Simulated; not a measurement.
# The substitutional impurity Au_Al in Al2O3 (R-3c) at charge 0, part 2 of 2

Aim: the structure, spin and electronic states of Au_Al in Al2O3 (R-3c) with charge 0. The model is a cell of 80 host atoms with 1 Al taken out and 1 Au put in.

Plane-wave PAW DFT, PBEsol; relaxation and single points of a defect supercell.

So far: Starting point; Geometry, PBEsol.

## Step 2: Geometry, PBEsol (continued)

Level of this step: plane-wave PAW DFT, PBEsol; relaxation of all atoms of a defect supercell; PAW set soft_1.

The steps of the relaxation:

```tsv
step	energy less that of the first step (eV)	largest force component (eV/Å)
1	0.0000	6.6100
2	-4.2067	1.4832
3	-5.1620	0.4748
4	-5.2035	0.2224
5	-5.2056	0.0093
6	-5.2056	0.0094
```

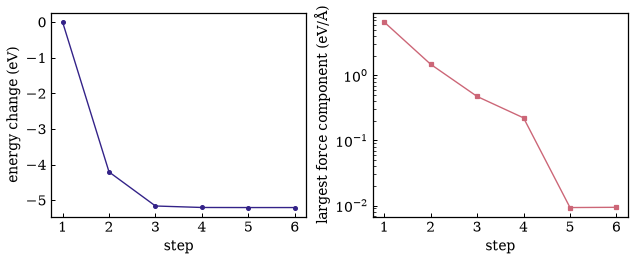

Energy and largest force along the relaxation.

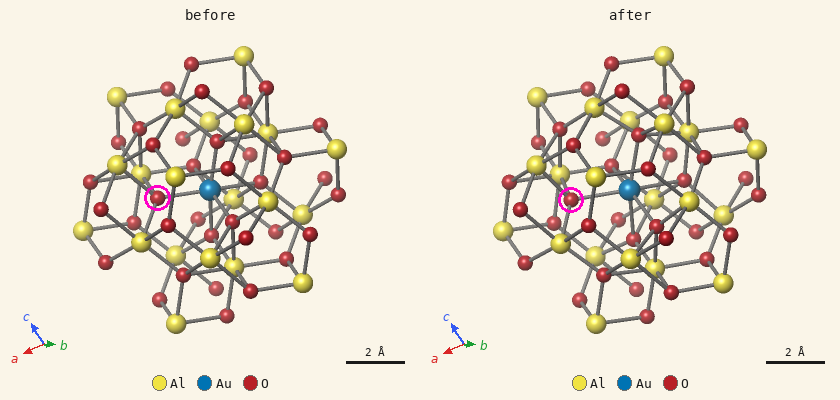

Before and after: the atoms that start within 5 Å of the centre. O49, which moves most, is ringed if it is among them.

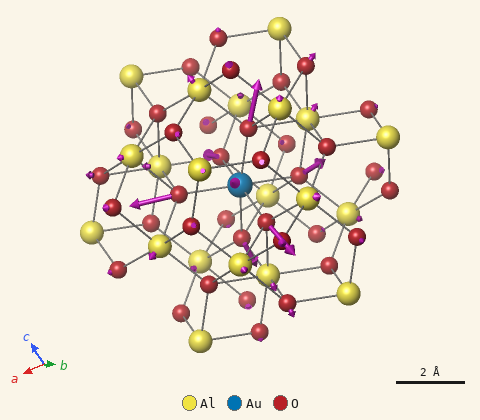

Displacements in the relaxation from the typed sites near the centre, exaggerated, the mean shift taken out; the longest in the cell stands for 0.24 Å.

The atoms that moved most (Å, from the sites as typed, ahead of the random displacement, the mean shift of all atoms taken out):

```tsv
atom	dx	dy	dz	length
O49	0.233	-0.008	0.051	0.238
O20	-0.124	-0.197	0.051	0.238
O26	-0.109	0.205	0.051	0.238
O18	0.103	-0.060	-0.118	0.168
O47	0.000	0.119	-0.118	0.168
O25	-0.103	-0.059	-0.118	0.168
Au2	0.000	0.000	0.076	0.076
Al21	-0.045	0.010	0.027	0.054
```

The largest force component ends at 0.0094 eV/Å, within the tolerance of 0.02 eV/Å. The energy fell by 5.21 eV, counted from the randomly displaced start.

Neighbours of Au2 at the end:

```tsv
atom	distance (Å)
O26	2.061
O49	2.061
O20	2.061
O47	2.182
O25	2.182
O18	2.183
Al1	2.746
Al33	2.859
Al53	2.859
Al63	2.859
```

## Step 3: Levels and charges at this geometry

The relaxed structure is kept and the sampling changed to a 2×2×2 shifted mesh. This run also reports how far each state near the gap is spread, and the spin density at the nuclei.

The sampling is now a 2×2×2 shifted mesh.

Contents of q0_M2.point/input.yaml:

```yaml
crystal:
  checkpoint: "../q0_M2.relax.run"
  host: checkpoint
basis:
  ecutwfc: 420
  xc_grid: 2
hamiltonian:
  xc: pbesol
  pseudopotentials: { kind: paw, paw: { folder: soft_1 }, xc_functional: pbe }
kpoints:
  mp_grid: { grid: [2, 2, 2], shift: [0.5, 0.5, 0.5] }
magnetization:
  spin_polarized: true
  initial_magnetization: 2
  spin_locking: { lock_magnetization: hard }
scf:
  occupations: { method: fermi_dirac, width: 0.01 }
  max_iter: 60
output:
  forces: true
  eigenvalues: true
  charged_corrections:
    epsilon: [3.29, 3.29, 3.26]
    static_epsilon: [9.66, 9.66, 11.75]
    defect_position: [0.426023, 0.426023, 0.426023]
  eigenstates: { localisation: true }
  populations: true
  efg: {}
  band_densities: [{ bands: [v1, v1] }, { bands: [c1, c1] }]
  write_density: true
  write_potential: true
  volumetric_format: npy
  elf: true
checkpoint:
  read: "../q0_M2.relax.run"
  write: "../q0_M2.point.run"
  compress: false
  write_wavefunctions: false
  write_every: 100000
```

The run is started by

```bash
> dft run input.yaml --threads 4 --pin off --max-ram 7536MiB --backend cpu --events-out ev --progress --plain --runs-dir out
```

Numbers of over 12 decimals in the logs are rounded to 6 here.

The program printed:

```text
[...]
crystal.checkpoint: the structure is that of <dir>, a `relax` run, at its step 6: its result, under pbesol at a charge of 0 e; 80 atoms read, 0 with a starting moment; crystal.structure_sha256 for this input is
Au: output.efg is read without spin–orbit coupling, which moves field gradients at and beside such atoms by some per cent and up to a factor of two; PAW files take it under magnetization.noncollinear and magnetization.spin_orbit
[...]
Crystal: 80 atoms, lattice volume = 684.717 Å³
Basis set: ecut = 420 eV, 13355 PW (Γ), exchange–correlation on 144×144×144 points (8 copies of the dense FFT grid, shifted against one another)
Bands: 281, of which v1, the nominal top of the filled ones, is band 200 counted from 1 (199 counted from 0)
Symmetry: 1 space group operations
[...]
k-points: 4 of 8 (time reversal used)
[...]
Starting moments: Σ|m| = 2 μB on 80 of 80 sites; this step starts from the density that it was given
[...]
SCF iter   7: F=-56305.004160 eV  HF=-56305.004160 eV  |F-HF|=1.24e-9  |Δ(HF+E_count)|=   2.08e-9  Δρ=4.10e-7 (↑4.10e-7 ↓4.01e-7)  dr2=3.75e-9  dr2_m=1.48e-10  M=2.000 μB ∫|m|=2.136 μB  ethr=1.60e-11  ⟨swp⟩=5.0  Hψ=10797  notcnv=0
SCF 1 converged in 7 iterations: F = -56305.004160 eV  dr2 = 3.75e-9
[...]
SCF converged after 7 iterations
Stability checked in part: among states of this total moment the steps that led to this state did not find it unstable. No probe was made; neither looks for a lower state of another moment (fixed_total_moment; see scf.lower_state_search)
an eigenvalue changed by more than its tolerance at an iteration that met the thresholds in force, so the SCF went on 1 time: the last check found none over its tolerance
Magnetization: 2.0000 μB (201.0000 up, 199.0000 down)
Absolute magnetization: 2.1364 μB (∫|ρ↑−ρ↓|, with the PAW one-centre terms)
[...]
Per-site moments (μB) at R_I (Å): [(-0.00113378, 0.767330), (0.789732, 0.850296), (3.978988636067915e-5, 0.766981), [... 77 left out ...]
Free energy (F): -56305.004160 eV
[...]
Internal energy: -56305.004160 eV  (E = F + TS)
E sigma→0 (E₀):  -56305.004160 eV
Fermi energy:    10.153688 (↑ 11.899600, ↓ 9.229733) eV
[...]
--- Forces (eV/Å), atoms counted from 1 ---
  atom   1  Al     0.00128448     0.00237195    -0.00893075
  atom   2  Au    -0.00008811    -0.00000721    -0.02491161
  [... 15 atoms left out ...]
  atom  18  O      0.00165634     0.00495786     0.01113506
  [... 1 atom left out ...]
  atom  20  O     -0.01239549     0.00425373     0.00073041
  [... 4 atoms left out ...]
  atom  25  O      0.00245767    -0.00502367     0.01126427
  atom  26  O      0.01001982     0.01142145     0.00316736
  [... 6 atoms left out ...]
  atom  33  Al     0.00625069    -0.00140136     0.00855861
  [... 13 atoms left out ...]
  atom  47  O     -0.00468549    -0.00159981     0.01119123
  [... 1 atom left out ...]
  atom  49  O      0.00295771    -0.01470689     0.00354111
  [... 13 atoms left out ...]
  atom  63  Al    -0.00605904    -0.00671338     0.00515270
  [... 17 atoms left out ...]
  max |Σ_I F_I| component: 8.35e-6 eV/Å
--- PAW observables at the nuclei: V_zz in 10²¹ V/m², potentials from the cell's mean, atoms counted from 1 ---
  atom   1  Al V_zz =    +1.065052   η = 0.0001   by run symmetry: allowed
            electrostatic potential = -1231.804072 V   contact ρ = 10081.704953 e/Å³   contact ρ_s (e/Å³): all electrons -0.051964, valence -0.052608
  atom   2  Au V_zz =    +1.802159   η = 0.0025   by run symmetry: allowed
[...]
atom  18  O  V_zz =    -4.296668   η = 0.8262   by run symmetry: allowed
[...]
atom  20  O  V_zz =    +5.888220   η = 0.7804   by run symmetry: allowed
[...]
atom  25  O  V_zz =    -4.296318   η = 0.8265   by run symmetry: allowed
[...]
atom  26  O  V_zz =    +5.892331   η = 0.7800   by run symmetry: allowed
[...]
atom  33  Al V_zz =    -0.539926   η = 0.3516   by run symmetry: allowed
[...]
atom  47  O  V_zz =    -4.299304   η = 0.8266   by run symmetry: allowed
[...]
atom  49  O  V_zz =    +5.890778   η = 0.7803   by run symmetry: allowed
[...]
atom  63  Al V_zz =    -0.539167   η = 0.3510   by run symmetry: allowed
[...]
--- Band table (eV; the first three rows and the last of 8) ---
[...]
[... further k-points left out ...]
--- Löwdin populations: 80 sites ---
  site symbol       q [e]    m [muB]
     0     Al      1.7878    -0.0070
     1     Au     17.5923     0.8192
  [... 15 atoms left out ...]
    17      O      6.7456     0.1812
  [... 1 atom left out ...]
    19      O      6.7550     0.1863
  [... 4 atoms left out ...]
    24      O      6.7456     0.1812
    25      O      6.7550     0.1864
  [... 6 atoms left out ...]
    32     Al      1.7750    -0.0049
  [... 13 atoms left out ...]
    46      O      6.7455     0.1814
  [... 1 atom left out ...]
    48      O      6.7550     0.1864
  [... 13 atoms left out ...]
    62     Al      1.7750    -0.0049
  [... 17 atoms left out ...]
  spilling = 0.007755 (of n_electrons = 400.000000)
--- Band densities, each state counted as filled ---
  window                                       electrons  max residual (eV)  cut levels
  bands: [v1, v1]                    1.000000 + 1.000000             3.3e-5           0
  bands: [c1, c1]                    1.000000 + 1.000000             3.2e-5           0
```

It took 2.7 min on 4 threads of Arm Neoverse V1, shared host; peak memory 4.1 GiB.

Under PBEsol at a 2×2×2 shifted mesh the largest force component on this structure is 0.02 eV/Å.

From eigenstates.tsv, first k-point; energies on the run's zero. The participation number counts the atoms that a state is spread over, of 80; bands count from 0.

```tsv
spin	band	energy (eV)	occupation	participation	largest share on	share
down	193	7.667	1.00	36.0	O10	0.05
down	194	7.775	1.00	24.4	Au2	0.10
down	195	7.805	1.00	23.8	Au2	0.14
down	196	7.848	1.00	38.6	Au2	0.08
down	197	7.860	1.00	40.4	Au2	0.05
down	198	7.891	1.00	8.2	Au2	0.29
down	199	10.533	0.00	4.5	Au2	0.43
down	200	10.548	0.00	4.5	Au2	0.43
down	201	14.079	0.00	59.4	Au2	0.06
down	202	15.422	0.00	27.9	Au2	0.14
down	203	16.050	0.00	37.2	Au2	0.12
up	195	7.683	1.00	34.0	O79	0.06
up	196	7.694	1.00	25.8	Au2	0.12
up	197	7.794	1.00	51.7	O15	0.03
up	198	7.801	1.00	48.1	O30	0.04
up	199	9.781	1.00	5.1	Au2	0.39
up	200	9.799	1.00	5.2	Au2	0.39
up	201	13.991	0.00	45.1	Au2	0.09
up	202	15.265	0.00	22.2	Au2	0.17
up	203	15.964	0.00	52.5	Au2	0.08
up	204	16.731	0.00	62.6	Al1	0.03
up	205	16.863	0.00	58.3	O50	0.03
```

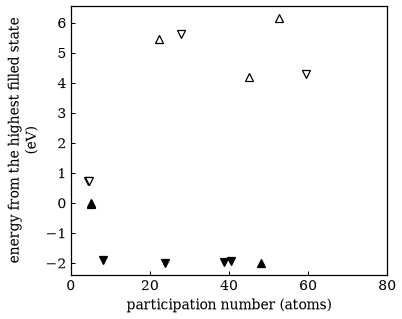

States next to the filling edge at the first k-point: energy against spread. Filled marks are occupied, open marks empty; triangles up and down are the spins.

Under PBEsol at the first k-point of a 2×2×2 shifted mesh, the highest filled state is spin up, spread over 5 of 80 atoms, and the lowest empty one, 0.73 eV above it, is spin down, spread over 4 of 80 atoms.

Valence electrons by atom (Löwdin), nearest atoms first, with the excess over far atoms of the same element, which can also hold differences between inequivalent host sites (the log counts sites from 0):

```tsv
atom	distance from the centre (Å)	electrons	excess
Au2	0.08	17.592	-
O26	2.09	6.755	-0.019
O49	2.09	6.755	-0.019
O20	2.09	6.755	-0.019
O47	2.13	6.745	-0.029
O25	2.13	6.746	-0.029
O18	2.13	6.746	-0.029
Al1	2.67	1.788	0.043
```

The largest moments in the atoms' spheres: Au2 0.79, O47 0.15, O18 0.15, O25 0.15, O49 0.15, O26 0.15 μB.

Contact couplings A = (2/3) μ0 ge μB gN μN ρs / (2S h), for each element's most abundant magnetic isotope:

```tsv
atom	isotope	distance from the centre (Å)	contact spin density (e/Å³)	A (MHz)
Au2	197Au	0.08	-14.4	-83.0
O25	17O	2.13	0.671	-30.1
O18	17O	2.13	0.671	-30.1
O47	17O	2.13	0.670	-30.1
O26	17O	2.09	0.589	-26.5
O20	17O	2.09	0.589	-26.5
O49	17O	2.09	0.589	-26.5
Al1	27Al	2.67	-0.0520	-4.5
Al63	27Al	2.84	-0.0475	-4.1
Al53	27Al	2.85	-0.0475	-4.1
```

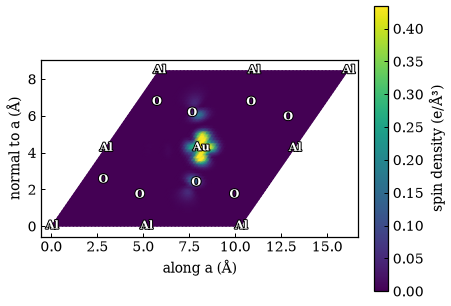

Spin density in the ac plane at fractional y = 0.426, through the centre, with atoms of Au and O and Al within 0.45 Å of it.

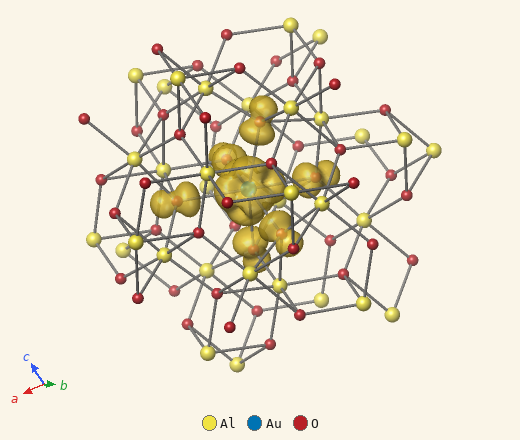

Surface of spin density = 0.064 e/Å³, which holds about 70 % of the integral of its size. Atoms within 5.5 Å of the centre are drawn.

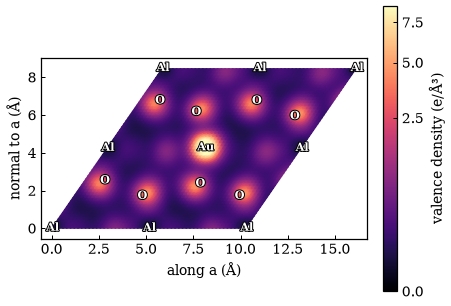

Valence density in the ac plane at fractional y = 0.426, through the centre, with atoms of Au and O and Al within 0.45 Å of it. It is the smooth field of the valence electrons, not physical close to the nuclei. The colour scale is stretched toward low values.

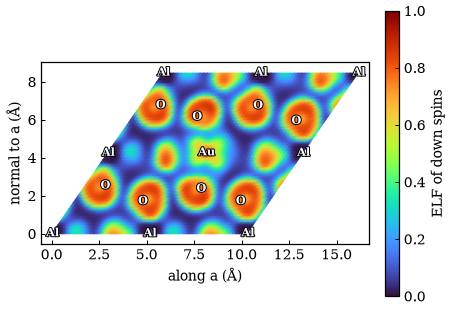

ELF of down spins in the ac plane at fractional y = 0.426, through the centre, with atoms of Au and O and Al within 0.45 Å of it. It is the smooth field of the valence electrons, not physical close to the nuclei.

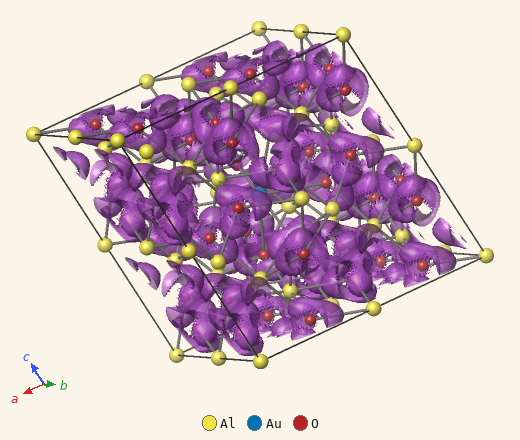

Surface of ELF of down spins = 0.81. Bonds to atoms that aren't drawn are left out.

From the caveats of place-levels on the PBEsol run of this state at a 2×2×2 shifted mesh, each cut to its opening words:

- charge 0 (2 μB): its alignment with the host at atomic sites is doubtful: the mean over the far sites moves by -0.0514 eV from their farther parts to their nearer, more than [...]

## Step 4: What came out

| Property | Result |
| --- | --- |
| charge | 0 |
| total moment | 2.00 μB, locked in the input |
| energy gained in the first finished relaxation of this state as set up | 5.21 eV, from the randomly displaced start |
| largest displacement from the ideal sites | 0.24 Å |
| neighbours of Au2 | O 2.06, O 2.06, O 2.06, O 2.18, O 2.18, O 2.18 Å |
| move of Au2 off its site | 0.08 Å |
| highest filled state at the first k-point | spin up, spread over 5 of 80 atoms |
| lowest empty state at the first k-point | 0.73 eV above it, spin down, spread over 4 of 80 atoms |
| largest moment in an atom's sphere | 0.79 μB on Au2 |
| largest contact hyperfine coupling | -83 MHz (197Au, Au2) |

In words: At charge 0 the cell relaxes by 5.21 eV from its start (a figure that depends in part on that start) in its first finished relaxation; after the last one (PBEsol) atoms stand up to 0.24 Å from the ideal sites; at the first k-point the highest filled state is spread over 5 of 80 atoms and the lowest empty one lies 0.73 eV above it. place-levels (PBEsol) holds charge 0 at 2 μB (lowest) and 0 μB (0.21 eV over the lowest), and puts (+1/0) at 1.80 eV and (0/−1) at 2.83 eV above the valence top, with a gap of 6.04 eV. The energy fell by 5.206 eV from the randomly displaced start; against the sites as typed, O49 ends farthest off, by 0.24 Å, once the mean shift is taken out. Keep in mind: PBEsol makes the gap too small and tends to spread out bound carriers; spin–orbit coupling, which can matter with heavy atoms, is left out.

[Logs are printed without paths, hosts, clocks, repeated set-up lines and the standing remarks that a program may print on its own settings, such as how far it seeks lower states.]

[Hosts, paths, dates, database ids (printed as entryN), source tags and the programs' standing remarks are cut or masked in the printed files.]

[A defect's name tells the site on which it was built; relaxed atoms can leave that site.]

[For some hosts the program warned that the k-mesh of the response run may be too coarse for force constants and the static dielectric constant; such warnings are not shown here.]
